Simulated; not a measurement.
**CHGa (triplet): PBE, r2SCAN, B97M-V, PBE0, B3LYP, wB97M-V over vertical spin and charge gaps, cc-pVTZ**

How well do these functionals follow the top wave-function level for CHGa (triplet) over vertical spin and charge gaps?

Computed with an electronic-structure code, Gaussian basis. Level: cc-pVTZ, all electrons in the functionals.

Plan: PBE, r2SCAN, B97M-V, PBE0, B3LYP, wB97M-V, at charge 0, triplet; charge 0, singlet; charge 0, quintet; charge 1, doublet; charge 1, quartet (not every functional at every point).

7 further runs of the same task are left out: 4 for a known fault of the program, 3 set aside as unsound or not needed.

## Step 1: The system

The geometry is a PBE0/def2-TZVP stationary point (not a proven minimum). No spin-orbit coupling is included. The filled d shell of Ga may be among the frozen orbitals whatever the setting's name suggests; the logs give the count.

3 atoms, charge 0, spin multiplicity 3.

Atoms are counted from 1 here; the program's logs count them from 0.

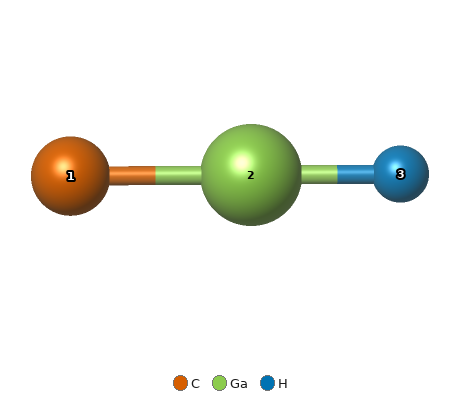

The geometry (carbon orange, gallium green, hydrogen blue); atoms are numbered from 1 in the order of the file.

No dispersion term is added; B97M-V, wB97M-V hold VV10 nonlocal correlation. B3LYP takes the VWN-RPA correlation.

The geometry shown and the zero of energy belong to the point charge 0, triplet. The yardstick, UCCSDT(Q), and other wave-function levels (R restricted, U unrestricted, valence and pair active spaces) come from earlier runs.

## Step 2: PBE, charge 0, triplet

in.yaml

```yaml
crystal:
  periodic: [false, false, false]
  atoms:
    - {symbol: C, position_ang: [0.000000, 0.000000, 1.791800]}
    - {symbol: Ga, position_ang: [0.000000, 0.000000, -0.109800]}
    - {symbol: H, position_ang: [0.000000, 0.000000, -1.682000]}
basis:
  gaussian: {orbitals: cc-pVTZ}
magnetization: {spin_polarized: true, initial_magnetization: 2}
hamiltonian: {xc: {name: PBE}}
output: {orbitals: {seedname: orbitals}}
```

Command:

```
dft run in.yaml --threads 1 --pin off --events-out ev --progress --plain --max-ram 2816MiB --backend cpu
```

Standard output, shortened:

```text
Functional definition: PBE
  name "PBE"
  cite "Perdew, Burke & Ernzerhof, Phys. Rev. Lett. 77, 3865 (1996) doi:10.1103/PhysRevLett.77.3865"
  parent pbe
[...]
587 factors; their error is unknown
[...]
mean field -53417.43372163 eV, -1963.0544816328 hartree, gradient 3.3e-5 eV, S^2 2.004390; 4 other end points of the search recorded, 0 dependent functions left out
reference -53417.43375764 eV, -1963.0544829561 hartree; 20, 18 occupied and 67, 69 virtual orbitals, 587 factors
Total energy: -53417.43375764 eV, -1963.0544829561 hartree
```

Run time: 3.1 s. Hardware: 1 thread of AMD EPYC 7R13, shared host.

From the report: ⟨S²⟩ of the determinant 2.004 (pure triplet: 2.00).

## Step 3: PBE, charge 0, singlet

Edit in.yaml of step 2 so:

```diff
@@ -8,3 +8,3 @@
   gaussian: {orbitals: cc-pVTZ}
-magnetization: {spin_polarized: true, initial_magnetization: 2}
+magnetization: {spin_polarized: true, initial_magnetization: 0}
 hamiltonian: {xc: {name: PBE}}
```

Launched as before.

Standard output, shortened:

```text
Functional definition: PBE
  name "PBE"
  cite "Perdew, Burke & Ernzerhof, Phys. Rev. Lett. 77, 3865 (1996) doi:10.1103/PhysRevLett.77.3865"
  parent pbe
[...]
587 factors; their error is unknown
[...]
mean field -53417.16030110 eV, -1963.0444336137 hartree, gradient 1.1e-5 eV, S^2 1.004451; 11 other end points of the search recorded, 0 dependent functions left out
reference -53417.16033504 eV, -1963.0444348611 hartree; 19, 19 occupied and 68, 68 virtual orbitals, 587 factors
Total energy: -53417.16033504 eV, -1963.0444348611 hartree
```

It took 10 s on 1 thread of AMD EPYC 7R13, shared host.

From the report: ⟨S²⟩ of the determinant 1.004 (pure singlet: 0.00). The determinant is far from a pure spin state, so its energy mixes those of several spin states (harmless only where they are near-degenerate, as at dissociation).

From charge 0, triplet: +26.4 kJ/mol.

## Step 4: PBE, charge 0, quintet

Edit in.yaml of step 3 so:

```diff
@@ -8,3 +8,3 @@
   gaussian: {orbitals: cc-pVTZ}
-magnetization: {spin_polarized: true, initial_magnetization: 0}
+magnetization: {spin_polarized: true, initial_magnetization: 4}
 hamiltonian: {xc: {name: PBE}}
```

The command is unchanged.

Standard output, shortened:

```text
Functional definition: PBE
  name "PBE"
  cite "Perdew, Burke & Ernzerhof, Phys. Rev. Lett. 77, 3865 (1996) doi:10.1103/PhysRevLett.77.3865"
  parent pbe
[...]
587 factors; their error is unknown
[...]
mean field -53414.34030750 eV, -1962.9408007605 hartree, gradient 1.9e-5 eV, S^2 6.003045; 7 other end points of the search recorded, 0 dependent functions left out
reference -53414.34034568 eV, -1962.9408021635 hartree; 21, 17 occupied and 66, 70 virtual orbitals, 587 factors
Total energy: -53414.34034568 eV, -1962.9408021635 hartree
```

It took 6 s on 1 thread of AMD EPYC 7R13, shared host.

From the report: ⟨S²⟩ of the determinant 6.003 (pure quintet: 6.00).

From charge 0, triplet: +298.5 kJ/mol.

## Step 5: PBE, charge 1, doublet

Edit in.yaml of step 4 so:

```diff
@@ -8,3 +8,4 @@
   gaussian: {orbitals: cc-pVTZ}
-magnetization: {spin_polarized: true, initial_magnetization: 4}
+total_charge: 1
+magnetization: {spin_polarized: true, initial_magnetization: 1}
 hamiltonian: {xc: {name: PBE}}
```

The command is unchanged.

Standard output, shortened:

```text
Functional definition: PBE
  name "PBE"
  cite "Perdew, Burke & Ernzerhof, Phys. Rev. Lett. 77, 3865 (1996) doi:10.1103/PhysRevLett.77.3865"
  parent pbe
[...]
587 factors; their error is unknown
[...]
mean field -53408.48286066 eV, -1962.7255435594 hartree, gradient 1.5e-5 eV, S^2 1.399975; 16 other end points of the search recorded, 0 dependent functions left out
reference -53408.48289995 eV, -1962.7255450032 hartree; 19, 18 occupied and 68, 69 virtual orbitals, 587 factors
Total energy: -53408.48289995 eV, -1962.7255450032 hartree
```

Wall time 9 s (1 thread of AMD EPYC 7R13, shared host).

From the report: ⟨S²⟩ of the determinant 1.400 (pure doublet: 0.75). The determinant is far from a pure spin state, so its energy mixes those of several spin states (harmless only where they are near-degenerate, as at dissociation).

From charge 0, triplet: +863.6 kJ/mol.

## Step 6: PBE, charge 1, quartet

Edit in.yaml of step 5 so:

```diff
@@ -9,3 +9,3 @@
 total_charge: 1
-magnetization: {spin_polarized: true, initial_magnetization: 1}
+magnetization: {spin_polarized: true, initial_magnetization: 3}
 hamiltonian: {xc: {name: PBE}}
```

The command is unchanged.

Standard output, shortened:

```text
Functional definition: PBE
  name "PBE"
  cite "Perdew, Burke & Ernzerhof, Phys. Rev. Lett. 77, 3865 (1996) doi:10.1103/PhysRevLett.77.3865"
  parent pbe
[...]
587 factors; their error is unknown
[...]
mean field -53408.76761553 eV, -1962.7360081077 hartree, gradient 8.6e-5 eV, S^2 3.751717; 0 other end points of the search recorded, 0 dependent functions left out
reference -53408.76765661 eV, -1962.7360096173 hartree; 20, 17 occupied and 67, 70 virtual orbitals, 587 factors
Total energy: -53408.76765661 eV, -1962.7360096173 hartree
```

Wall time 1.4 s (1 thread of AMD EPYC 7R13, shared host).

From the report: ⟨S²⟩ of the determinant 3.752 (pure quartet: 3.75).

From charge 0, triplet: +836.2 kJ/mol.

## Step 7: r2SCAN, charge 0, triplet

in.yaml

```yaml
crystal:
  periodic: [false, false, false]
  atoms:
    - {symbol: C, position_ang: [0.000000, 0.000000, 1.791800]}
    - {symbol: Ga, position_ang: [0.000000, 0.000000, -0.109800]}
    - {symbol: H, position_ang: [0.000000, 0.000000, -1.682000]}
basis:
  gaussian: {orbitals: cc-pVTZ}
magnetization: {spin_polarized: true, initial_magnetization: 2}
hamiltonian: {xc: {name: r2SCAN}}
output: {forces: true}
```

Launched as before.

Standard output:

```text
Functional definition: r2SCAN
  name "r2SCAN"
  cite "Furness, Kaplan, Ning, Perdew & Sun, J. Phys. Chem. Lett. 11, 8208 (2020) doi:10.1021/acs.jpclett.0c02405"
  cite "Furness, Kaplan, Ning, Perdew & Sun, J. Phys. Chem. Lett. 11, 9248 (2020) doi:10.1021/acs.jpclett.0c03077"
  parent r2scan
  parameter k0 = 0.174
  parameter k1 = 0.065
  parameter a1 = 4.9479
  exchange = r2scan_x(k0 = k0, k1 = k1, a1 = a1)
  correlation = r2scan_c
587 factors; their error is unknown
mean field evaluation 1: about -53420.7545 eV, gradient 3.0e1 eV
mean field evaluation 2: about -53372.1613 eV, gradient 7.0e1 eV
mean field evaluation 4: about -53424.9987 eV, gradient 1.1e1 eV
mean field evaluation 8: about -53425.8270 eV, gradient 1.3e-1 eV
mean field evaluation 16: about -53425.8169 eV, gradient 1.3e-3 eV
mean field -53425.81692281 eV, -1963.3625585938 hartree, gradient 1.6e-5 eV, S^2 2.008698; 1 other end points of the search recorded, 0 dependent functions left out
the calculation of the forces begins
reference -53425.81693725 eV, -1963.3625591245 hartree; 20, 18 occupied and 67, 69 virtual orbitals, 587 factors
Total energy: -53425.81693725 eV, -1963.3625591245 hartree
Atom 0 at     0.000000     0.000000     1.791800 Å, force    -0.000000    -0.000000     0.044384 eV/Å
Atom 1 at     0.000000     0.000000    -0.109800 Å, force    -0.000000     0.000000    -0.097925 eV/Å
Atom 2 at     0.000000     0.000000    -1.682000 Å, force     0.000000    -0.000000     0.053541 eV/Å
Dipole moment:     0.000000     0.000000    -0.680700 e Å
```

Run time: 4.3 s. Hardware: 1 thread of AMD EPYC 7R13, shared host.

From the report: ⟨S²⟩ of the determinant 2.009 (pure triplet: 2.00).

## Step 8: r2SCAN, charge 0, singlet

Edit in.yaml of step 7 so:

```diff
@@ -8,3 +8,3 @@
   gaussian: {orbitals: cc-pVTZ}
-magnetization: {spin_polarized: true, initial_magnetization: 2}
+magnetization: {spin_polarized: true, initial_magnetization: 0}
 hamiltonian: {xc: {name: r2SCAN}}
```

The command is unchanged.

Standard output:

```text
Functional definition: r2SCAN
  name "r2SCAN"
  cite "Furness, Kaplan, Ning, Perdew & Sun, J. Phys. Chem. Lett. 11, 8208 (2020) doi:10.1021/acs.jpclett.0c02405"
  cite "Furness, Kaplan, Ning, Perdew & Sun, J. Phys. Chem. Lett. 11, 9248 (2020) doi:10.1021/acs.jpclett.0c03077"
  parent r2scan
  parameter k0 = 0.174
  parameter k1 = 0.065
  parameter a1 = 4.9479
  exchange = r2scan_x(k0 = k0, k1 = k1, a1 = a1)
  correlation = r2scan_c
587 factors; their error is unknown
mean field evaluation 1: about -53419.2282 eV, gradient 3.0e1 eV
mean field evaluation 2: about -53359.6399 eV, gradient 7.5e1 eV
mean field evaluation 4: about -53422.0704 eV, gradient 1.8e1 eV
mean field evaluation 8: about -53425.4254 eV, gradient 5.0e0 eV
mean field evaluation 16: about -53425.6213 eV, gradient 3.5e-5 eV
mean field evaluation 32: about -53425.6213 eV, gradient 4.1e-3 eV
mean field -53425.62131158 eV, -1963.3553700137 hartree, gradient 7.7e-5 eV, S^2 1.009686; 4 other end points of the search recorded, 0 dependent functions left out
the calculation of the forces begins
reference -53425.62132598 eV, -1963.3553705428 hartree; 19, 19 occupied and 68, 68 virtual orbitals, 587 factors
Total energy: -53425.62132598 eV, -1963.3553705428 hartree
Atom 0 at     0.000000     0.000000     1.791800 Å, force     0.000000    -0.000000    -0.001832 eV/Å
Atom 1 at     0.000000     0.000000    -0.109800 Å, force    -0.000000     0.000000    -0.102097 eV/Å
Atom 2 at     0.000000     0.000000    -1.682000 Å, force     0.000000    -0.000000     0.103929 eV/Å
Dipole moment:     0.000000     0.000000    -0.661591 e Å
```

Run time: 12 s. Hardware: 1 thread of AMD EPYC 7R13, shared host.

From the report: ⟨S²⟩ of the determinant 1.010 (pure singlet: 0.00). The determinant is far from a pure spin state, so its energy mixes those of several spin states (harmless only where they are near-degenerate, as at dissociation).

From charge 0, triplet: +18.9 kJ/mol.

## Step 9: r2SCAN, charge 0, quintet

Edit in.yaml of step 8 so:

```diff
@@ -8,4 +8,3 @@
   gaussian: {orbitals: cc-pVTZ}
-magnetization: {spin_polarized: true, initial_magnetization: 0}
+magnetization: {spin_polarized: true, initial_magnetization: 4}
 hamiltonian: {xc: {name: r2SCAN}}
-output: {forces: true}
```

Launched as before.

Standard output, shortened:

```text
Functional definition: r2SCAN
  name "r2SCAN"
  cite "Furness, Kaplan, Ning, Perdew & Sun, J. Phys. Chem. Lett. 11, 8208 (2020) doi:10.1021/acs.jpclett.0c02405"
  cite "Furness, Kaplan, Ning, Perdew & Sun, J. Phys. Chem. Lett. 11, 9248 (2020) doi:10.1021/acs.jpclett.0c03077"
  parent r2scan
[...]
587 factors; their error is unknown
[...]
mean field -53423.12848439 eV, -1963.2637603043 hartree, gradient 1.1e-5 eV, S^2 6.007833; 6 other end points of the search recorded, 0 dependent functions left out
reference -53423.12849890 eV, -1963.2637608375 hartree; 21, 17 occupied and 66, 70 virtual orbitals, 587 factors
Total energy: -53423.12849890 eV, -1963.2637608375 hartree
```

Run time: 12 s. Hardware: 1 thread of AMD EPYC 7R13, shared host.

From the report: ⟨S²⟩ of the determinant 6.008 (pure quintet: 6.00).

From charge 0, triplet: +259.4 kJ/mol.

## Step 10: r2SCAN, charge 1, doublet

Edit in.yaml of step 9 so:

```diff
@@ -8,3 +8,5 @@
   gaussian: {orbitals: cc-pVTZ}
-magnetization: {spin_polarized: true, initial_magnetization: 4}
+total_charge: 1
+magnetization: {spin_polarized: true, initial_magnetization: 1}
 hamiltonian: {xc: {name: r2SCAN}}
+output: {forces: true}
```

The command is unchanged.

Standard output:

```text
Functional definition: r2SCAN
  name "r2SCAN"
  cite "Furness, Kaplan, Ning, Perdew & Sun, J. Phys. Chem. Lett. 11, 8208 (2020) doi:10.1021/acs.jpclett.0c02405"
  cite "Furness, Kaplan, Ning, Perdew & Sun, J. Phys. Chem. Lett. 11, 9248 (2020) doi:10.1021/acs.jpclett.0c03077"
  parent r2scan
  parameter k0 = 0.174
  parameter k1 = 0.065
  parameter a1 = 4.9479
  exchange = r2scan_x(k0 = k0, k1 = k1, a1 = a1)
  correlation = r2scan_c
587 factors; their error is unknown
mean field evaluation 1: about -53412.5436 eV, gradient 2.7e1 eV
mean field evaluation 2: about -53390.9965 eV, gradient 5.3e1 eV
mean field evaluation 4: about -53416.4224 eV, gradient 4.2e0 eV
mean field evaluation 8: about -53416.5603 eV, gradient 1.2e-1 eV
mean field evaluation 16: about -53416.5604 eV, gradient 6.1e-4 eV
mean field evaluation 32: about -53416.3483 eV, gradient 5.0e0 eV
mean field evaluation 64: about -53416.1336 eV, gradient 7.6e0 eV
mean field evaluation 96: about -53416.6464 eV, gradient 9.0e-1 eV
mean field -53417.02877999 eV, -1963.0396003019 hartree, gradient 1.4e-5 eV, S^2 1.510910; 11 other end points of the search recorded, 0 dependent functions left out
the calculation of the forces begins
reference -53417.02879462 eV, -1963.0396008399 hartree; 19, 18 occupied and 68, 69 virtual orbitals, 587 factors
WARN: the results are in doubt because the forces break the atoms' symmetry
Total energy: -53417.02879462 eV, -1963.0396008399 hartree
Atom 0 at     0.000000     0.000000     1.791800 Å, force    -0.032466     0.000000     0.944048 eV/Å
Atom 1 at     0.000000     0.000000    -0.109800 Å, force     0.071735    -0.000000    -1.613647 eV/Å
Atom 2 at     0.000000     0.000000    -1.682000 Å, force    -0.039269     0.000000     0.669600 eV/Å
Dipole moment:     0.011560     0.000000    -0.172505 e Å
In doubt: the forces break the atoms' symmetry
```

It took 23 s on 1 thread of AMD EPYC 7R13, shared host.

From the report: ⟨S²⟩ of the determinant 1.511 (pure doublet: 0.75). The determinant is far from a pure spin state, so its energy mixes those of several spin states (harmless only where they are near-degenerate, as at dissociation). The program marks this result as in doubt; its last lines say why.

From charge 0, triplet: +847.9 kJ/mol.

## Step 11: r2SCAN, charge 1, quartet

Edit in.yaml of step 10 so:

```diff
@@ -9,4 +9,3 @@
 total_charge: 1
-magnetization: {spin_polarized: true, initial_magnetization: 1}
+magnetization: {spin_polarized: true, initial_magnetization: 3}
 hamiltonian: {xc: {name: r2SCAN}}
-output: {forces: true}
```

The command is unchanged.

Standard output, shortened:

```text
Functional definition: r2SCAN
  name "r2SCAN"
  cite "Furness, Kaplan, Ning, Perdew & Sun, J. Phys. Chem. Lett. 11, 8208 (2020) doi:10.1021/acs.jpclett.0c02405"
  cite "Furness, Kaplan, Ning, Perdew & Sun, J. Phys. Chem. Lett. 11, 9248 (2020) doi:10.1021/acs.jpclett.0c03077"
  parent r2scan
[...]
587 factors; their error is unknown
[...]
mean field -53417.45451453 eV, -1963.0552457577 hartree, gradient 4.3e-5 eV, S^2 3.753024; 0 other end points of the search recorded, 0 dependent functions left out
reference -53417.45452965 eV, -1963.0552463136 hartree; 20, 17 occupied and 67, 70 virtual orbitals, 587 factors
Total energy: -53417.45452965 eV, -1963.0552463136 hartree
```

It took 2.9 s on 1 thread of AMD EPYC 7R13, shared host.

From the report: ⟨S²⟩ of the determinant 3.753 (pure quartet: 3.75).

From charge 0, triplet: +806.8 kJ/mol.

## Step 12: B97M-V, charge 0, triplet

Edit in.yaml of step 11 so:

```diff
@@ -8,4 +8,3 @@
   gaussian: {orbitals: cc-pVTZ}
-total_charge: 1
-magnetization: {spin_polarized: true, initial_magnetization: 3}
-hamiltonian: {xc: {name: r2SCAN}}
+magnetization: {spin_polarized: true, initial_magnetization: 2}
+hamiltonian: {xc: {name: B97M-V}}
```

The command is unchanged.

Standard output, shortened:

```text
Functional definition: B97M-V
  name "B97M-V"
  cite "Mardirossian & Head-Gordon, J. Chem. Phys. 142, 074111 (2015) doi:10.1063/1.4907719"
  cite "Becke, J. Chem. Phys. 107, 8554 (1997) doi:10.1063/1.475007"
  cite "Vydrov & Van Voorhis, J. Chem. Phys. 133, 244103 (2010) doi:10.1063/1.3521275"
  # Of w^i u^j: cxij and so on, Table III.
[...]
  gx(w, u) = cx00 + cx01*u + cx02*u^2 + (cx10 + cx11*u)*w
[...]
  gos(w, u) = cos00 + cos01*u + cos03*u^3 + cos10*w + cos32*w^3*u^2
[...]
      + integral(e_c_pw_mod_opposite_spin*gos(b97_w_opposite, b97_u_opposite)) + vv10(b, c)
587 factors; their error is unknown
[...]
mean field -53416.80244403 eV, -1963.0312826090 hartree, gradient 2.9e-5 eV, S^2 2.008796; 4 other end points of the search recorded, 0 dependent functions left out
reference -53416.80249726 eV, -1963.0312845651 hartree; 20, 18 occupied and 67, 69 virtual orbitals, 587 factors
Total energy: -53416.80249726 eV, -1963.0312845651 hartree
```

Wall time 11 s (1 thread of AMD EPYC 7R13, shared host).

From the report: ⟨S²⟩ of the determinant 2.009 (pure triplet: 2.00).

## Step 13: B97M-V, charge 1, doublet

Edit in.yaml of step 12 so:

```diff
@@ -8,3 +8,4 @@
   gaussian: {orbitals: cc-pVTZ}
-magnetization: {spin_polarized: true, initial_magnetization: 2}
+total_charge: 1
+magnetization: {spin_polarized: true, initial_magnetization: 1}
 hamiltonian: {xc: {name: B97M-V}}
```

The command is unchanged.

Standard output, shortened:

```text
Functional definition: B97M-V
  name "B97M-V"
  cite "Mardirossian & Head-Gordon, J. Chem. Phys. 142, 074111 (2015) doi:10.1063/1.4907719"
  cite "Becke, J. Chem. Phys. 107, 8554 (1997) doi:10.1063/1.475007"
  cite "Vydrov & Van Voorhis, J. Chem. Phys. 133, 244103 (2010) doi:10.1063/1.3521275"
  # Of w^i u^j: cxij and so on, Table III.
[...]
  gx(w, u) = cx00 + cx01*u + cx02*u^2 + (cx10 + cx11*u)*w
[...]
  gos(w, u) = cos00 + cos01*u + cos03*u^3 + cos10*w + cos32*w^3*u^2
[...]
      + integral(e_c_pw_mod_opposite_spin*gos(b97_w_opposite, b97_u_opposite)) + vv10(b, c)
587 factors; their error is unknown
[...]
mean field -53407.85787405 eV, -1962.7025757251 hartree, gradient 2.2e-5 eV, S^2 1.253015; 14 other end points of the search recorded, 0 dependent functions left out
reference -53407.85792952 eV, -1962.7025777634 hartree; 19, 18 occupied and 68, 69 virtual orbitals, 587 factors
Total energy: -53407.85792952 eV, -1962.7025777634 hartree
```

Wall time 32 s (1 thread of AMD EPYC 7R13, shared host); peak memory 0.25 GiB.

From the report: ⟨S²⟩ of the determinant 1.253 (pure doublet: 0.75). The determinant is far from a pure spin state, so its energy mixes those of several spin states (harmless only where they are near-degenerate, as at dissociation).

From charge 0, triplet: +863.0 kJ/mol.

## Step 14: B97M-V, charge 1, quartet

Edit in.yaml of step 13 so:

```diff
@@ -9,3 +9,3 @@
 total_charge: 1
-magnetization: {spin_polarized: true, initial_magnetization: 1}
+magnetization: {spin_polarized: true, initial_magnetization: 3}
 hamiltonian: {xc: {name: B97M-V}}
```

Launched as before.

Standard output, shortened:

```text
Functional definition: B97M-V
  name "B97M-V"
  cite "Mardirossian & Head-Gordon, J. Chem. Phys. 142, 074111 (2015) doi:10.1063/1.4907719"
  cite "Becke, J. Chem. Phys. 107, 8554 (1997) doi:10.1063/1.475007"
  cite "Vydrov & Van Voorhis, J. Chem. Phys. 133, 244103 (2010) doi:10.1063/1.3521275"
  # Of w^i u^j: cxij and so on, Table III.
[...]
  gx(w, u) = cx00 + cx01*u + cx02*u^2 + (cx10 + cx11*u)*w
[...]
  gos(w, u) = cos00 + cos01*u + cos03*u^3 + cos10*w + cos32*w^3*u^2
[...]
      + integral(e_c_pw_mod_opposite_spin*gos(b97_w_opposite, b97_u_opposite)) + vv10(b, c)
587 factors; their error is unknown
[...]
mean field -53408.30815147 eV, -1962.7191231151 hartree, gradient 8.6e-5 eV, S^2 3.753761; 0 other end points of the search recorded, 0 dependent functions left out
reference -53408.30820968 eV, -1962.7191252542 hartree; 20, 17 occupied and 67, 70 virtual orbitals, 587 factors
Total energy: -53408.30820968 eV, -1962.7191252542 hartree
```

It took 4.6 s on 1 thread of AMD EPYC 7R13, shared host.

From the report: ⟨S²⟩ of the determinant 3.754 (pure quartet: 3.75).

From charge 0, triplet: +819.6 kJ/mol.

## Step 15: PBE0, charge 0, triplet

Edit in.yaml of step 14 so:

```diff
@@ -8,4 +8,4 @@
   gaussian: {orbitals: cc-pVTZ}
-total_charge: 1
-magnetization: {spin_polarized: true, initial_magnetization: 3}
-hamiltonian: {xc: {name: B97M-V}}
+magnetization: {spin_polarized: true, initial_magnetization: 2}
+hamiltonian: {xc: {name: PBE0}}
+output: {forces: true, orbitals: {seedname: orbitals}}
```

The command is unchanged.

Standard output, shortened:

```text
Functional definition: PBE0
  name "PBE0"
  cite "Adamo & Barone, J. Chem. Phys. 110, 6158 (1999) doi:10.1063/1.478522"
  cite "Perdew, Burke & Ernzerhof, Phys. Rev. Lett. 77, 3865 (1996) doi:10.1103/PhysRevLett.77.3865"
  parent pbe
[...]
633 factors; their error is unknown
[...]
mean field -53418.45006836 eV, -1963.0918316862 hartree, gradient 1.8e-5 eV, S^2 2.004942; 1 other end points of the search recorded, 0 dependent functions left out
[...]
reference -53418.45009555 eV, -1963.0918326857 hartree; 20, 18 occupied and 67, 69 virtual orbitals, 633 factors
Total energy: -53418.45009555 eV, -1963.0918326857 hartree
Atom 0 at     0.000000     0.000000     1.791800 Å, force     0.000000    -0.000000     0.028271 eV/Å
Atom 1 at     0.000000     0.000000    -0.109800 Å, force    -0.000000     0.000000    -0.040524 eV/Å
Atom 2 at     0.000000     0.000000    -1.682000 Å, force     0.000000    -0.000000     0.012253 eV/Å
Dipole moment:     0.000000     0.000000    -0.723746 e Å
```

It took 2.2 s on 1 thread of AMD EPYC 7R13, shared host.

From the report: ⟨S²⟩ of the determinant 2.005 (pure triplet: 2.00).

(Part 1 of 3 ends here.)
